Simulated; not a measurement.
**Energy of LiF along an even scaling of the cell**

System: LiF (Fm-3m, 2 atoms in the cell).
Method: DFT, LDA, PAW with the program's default frozen-core files, scalar-relativistic; harmonic phonons by finite displacements, no spin polarisation.

The 7 runs differ only in the geometry, by an even scaling of the cell at fixed fractional positions. The structure derives from an entry of the Crystallography Open Database.

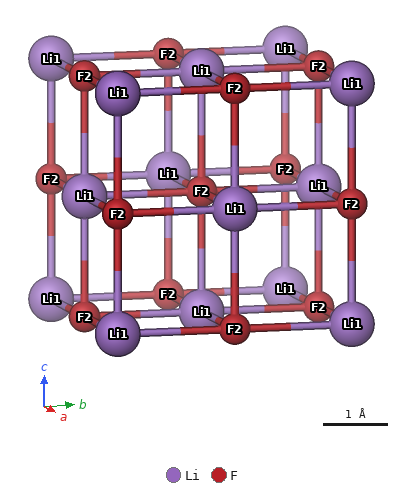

Figure 1. The structure of run 4 (ball-and-stick view of the cell 4 times as large as that of the calculation, set on its symmetry axes, seen slightly off an axis; atoms are numbered from 1 in the order of the input).

## Input of run 4
```yaml
crystal:
  lattice:
    - [1.92744226405, 1.92744226405, 0.0]
    - [-1.92744226405, 1.92744226405, 0.0]
    - [0.0, 1.92744226405, 1.92744226405]
  atoms:
    - { symbol: Li, position: [0.0, 0.0, 0.0] }
    - { symbol: F, position: [0.5, 0.5, 0.0] }
kpoints:
  mp_grid: { grid: [10, 10, 10] }
scf:
  occupations: { method: fixed }
hamiltonian:
  xc: lda
  pseudopotentials: { kind: paw }
phonons:
  supercell: [1, 1, 1]
```

Command:
```bash
dft run input.yaml --threads 1 --pin off --max-ram 3072MiB --backend cpu --events-out ev --progress --plain --runs-dir out
```

Run 5 differs from it as follows:
```diff
-    - [1.92744226405, 1.92744226405, 0.0]
-    - [-1.92744226405, 1.92744226405, 0.0]
-    - [0.0, 1.92744226405, 1.92744226405]
+    - [1.94028097832, 1.94028097832, 0.0]
+    - [-1.94028097832, 1.94028097832, 0.0]
+    - [0.0, 1.94028097832, 1.94028097832]
```

## Results, with one run withheld

| run | volume per atom (Å³) | free energy per atom, from the lowest run given (meV) | gap on the mesh (eV) |
| --- | --- | --- | --- |
| 1 | 6.553 | 38.00 | 11.13 |
| 2 | 6.796 | 19.11 | 10.71 |
| 3 | 6.967 | 10.17 | 10.43 |
| 4 | 7.161 | 3.55 | 10.13 |
| 5 | 7.305 | ? | ? |
| 6 | 7.466 | 0.00 | 9.70 |
| 7 | 7.648 | 1.11 | 9.46 |

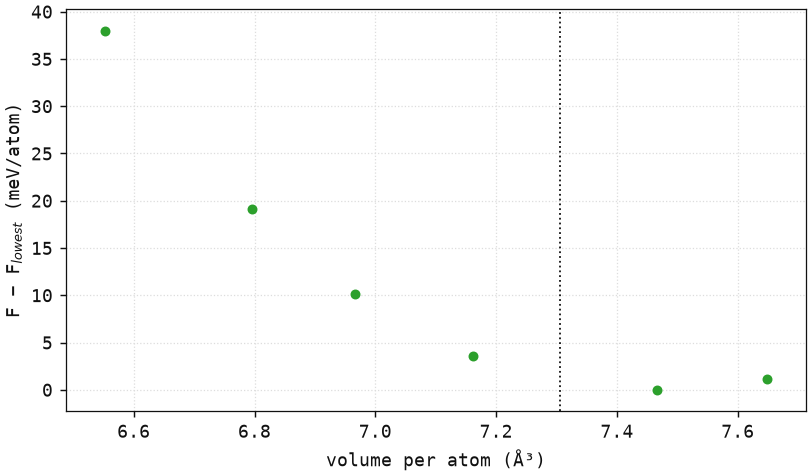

Figure 2. Free energy per atom of the runs given; the dotted line marks run 5.

Fit the runs given and predict run 5.

A cubic polynomial in V^(−2/3) (the Birch–Murnaghan form), fitted to the 6 runs given, misses them by at most 0.04 meV per atom. With x = V^(−2/3) − 0.27116 Å⁻², it reads F = 5.81 + 1248.5 x + 67481 x² + 66072 x³ (meV per atom). At run 5 it gives 0.95 meV per atom, and the run itself gives 0.89. The fit has its minimum at 7.466 Å³ per atom, where V d²F/dV² gives 85.8 GPa: the bulk modulus at this level, since symmetry fixes the shape and the positions. The gap on the mesh goes, without turning, from 11.13 eV in run 1 to 9.46 eV in run 7; run 5 has 9.92 eV. These are gaps of this functional on this mesh, which can miss the band edges; they aren't the measured gap.

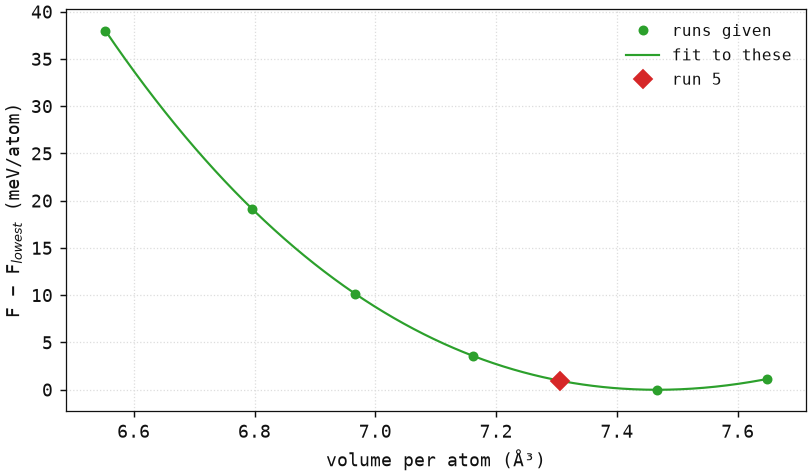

Figure 3. The fit and the withheld run.

## Output, shortened to warnings, some set-up lines, iterations and results (run 5)
```
Basis set: ecut = 420 eV, 283 PW (Γ)
Symmetry: 48 space group operations
k-points: 47 of 1000
Initial density: superposition of atomic densities (neutral atoms: chi_scale 0, normalization atom), corrected by the library's trained network
[...]
SCF iter   1: F=—  HF=-998.716742 eV  |F-HF|=—  |Δ(HF+E_count)|=         —  Δρ=2.27e-2  dr2=4.97e-2  ethr=1.77e-3  ⟨swp⟩=3.9  Hψ=2295  notcnv=0  defer=79
SCF iter   2: F=—  HF=-998.697858 eV  |F-HF|=—  |Δ(HF+E_count)|=   1.89e-2  Δρ=9.46e-3  dr2=4.80e-3  ethr=4.97e-4  ⟨swp⟩=3.0  Hψ=1078  notcnv=0  defer=90
SCF iter   3: F=—  HF=-998.695476 eV  |F-HF|=—  |Δ(HF+E_count)|=   2.38e-3  Δρ=2.14e-3  dr2=3.42e-4  ethr=4.80e-5  ⟨swp⟩=2.4  Hψ=685  notcnv=0  defer=92
SCF iter   4: F=—  HF=-998.695136 eV  |F-HF|=—  |Δ(HF+E_count)|=   3.40e-4  Δρ=4.27e-4  dr2=9.78e-6  ethr=3.42e-6  ⟨swp⟩=2.0  Hψ=705  notcnv=0  defer=78
SCF iter   5: F=—  HF=-998.695127 eV  |F-HF|=—  |Δ(HF+E_count)|=   9.20e-6  Δρ=5.38e-5  dr2=3.08e-7  ethr=9.78e-8  ⟨swp⟩=2.0  Hψ=470  notcnv=0  defer=7
[... 12 lines ...]
SCF iter   3: F=—  HF=-998.695118 eV  |F-HF|=—  |Δ(HF+E_count)|=   8.27e-7  Δρ=9.90e-6  dr2=2.52e-9  ethr=5.31e-9  ⟨swp⟩=1.0  Hψ=918  notcnv=0
SCF iter   4: F=—  HF=-998.695118 eV  |F-HF|=—  |Δ(HF+E_count)|=  9.72e-10  Δρ=4.21e-7  dr2=8.14e-12  ethr=2.52e-11  ⟨swp⟩=1.0  Hψ=918  notcnv=0
SCF iter   5: F=—  HF=-998.695118 eV  |F-HF|=—  |Δ(HF+E_count)|=  1.59e-12  Δρ=3.47e-7  dr2=9.48e-12  ethr=1.00e-12  ⟨swp⟩=4.6  Hψ=2873  notcnv=0
SCF iter   6: F=-998.695118 eV  HF=-998.695118 eV  |F-HF|=3.41e-13  |Δ(HF+E_count)|=  3.98e-12  Δρ=3.01e-8  dr2=3.32e-14  ethr=1.00e-12  ⟨swp⟩=3.0  Hψ=3155  notcnv=0
SCF 3 converged in 6 iterations: F = -998.695118 eV  dr2 = 3.32e-14
SCF converged after 7 iterations
Free energy (F): -998.695126 eV
Harris-Foulkes:  -998.695126 eV  (|F-HF|=2.73e-12)
Internal energy: -998.695126 eV  (E = F + TS)
E sigma→0 (E₀):  -998.695126 eV
Fermi energy:    1.549490 eV
--- Per-component energies (eV) ---
  E_band       = -110.343454
  E_kinetic    = 230.159763
  E_local      = -606.636345  (includes V_loc(G=0)·N_el)
  E_nonlocal   = 43.131473
  E_hartree    = 209.371498
  E_xc         = -90.069223
  E_vxc        = -116.725078  (∫ρ·V_xc dr)
  E_paw        = -206.470333  (= ΣΔE_a)
  E_vpaw       = -79.018369  (= ΣTr[D̂ρ^β])
  E_aug_tail   = 0.002057  (compensation charges beyond the density's cutoff)
  E_ewald      = -578.297268
  E_core_change = 0.113252  (= ΣΔE_core)
  E_smearing   = -0.000000  (= −TS)
  E_closure    = 0.000000  (closes the sum)
  Σ components = -998.695126   (vs F -998.695126, Δ=0.00e0)
--- Forces (eV/Å), atoms counted from 1 ---
  atom   1  Li     0.00000000     0.00000000     0.00000000
  atom   2  F     -0.00000000    -0.00000000    -0.00000000
  max |Σ_I F_I| component: 6.29e-30 eV/Å
--- Phonons: 2 displaced members + reference (amplitude 0.0025 Å, Σ member SCF iterations 12) ---
  symmetry images taken by strict's conditions (phonons.symmetry_images: auto; settled by no image being taken that strict refuses); asymmetry of the core-correction force 1.9e-16 eV/Å at the most on a site, 1.9e-16 eV/Å summed over every site of the supercell
  ASR residual: 2.620e-4 → 0.000e0 eV/Å²; symmetrization residual: 1.499e-4 eV/Å²
  largest component of a force at the reference: 6.3e-30 eV/Å
  ASR residual per site (eV/Å²): 2.48e-4 2.62e-4
  Γ frequencies (cm⁻¹): 0.00 0.00 0.00 358.77 358.77 358.77
  density of states and harmonic sums: on the 27×27×31 q-mesh, interpolated from the force constants of a 1×1×1 supercell (no non-analytic term)
  largest difference from the sums on the solved wave vectors: F 4.12e-1 eV, S 6.71e-4 and C_V 2.58e-4 eV/K
  zero-point energy: 0.089449 eV/cell   skipped modes (ω ≤ 0): 3   left out of the sums: 2.21e-5 of the cell's modes: C_V's classical limit lies that fraction below 3 k_B per atom; for a crystal, a wire or a layer, F and S can be off by more, and a phonons.interpolated_qmesh denser along its …
```

Run times: 7 timed runs behind this (LDA phonon) took 1.6 to 1.9 s of wall time each (median 1.7 s), on one thread of Intel Xeon 6975P-C (Granite Rapids). The hosts were shared, and the program was a development build.
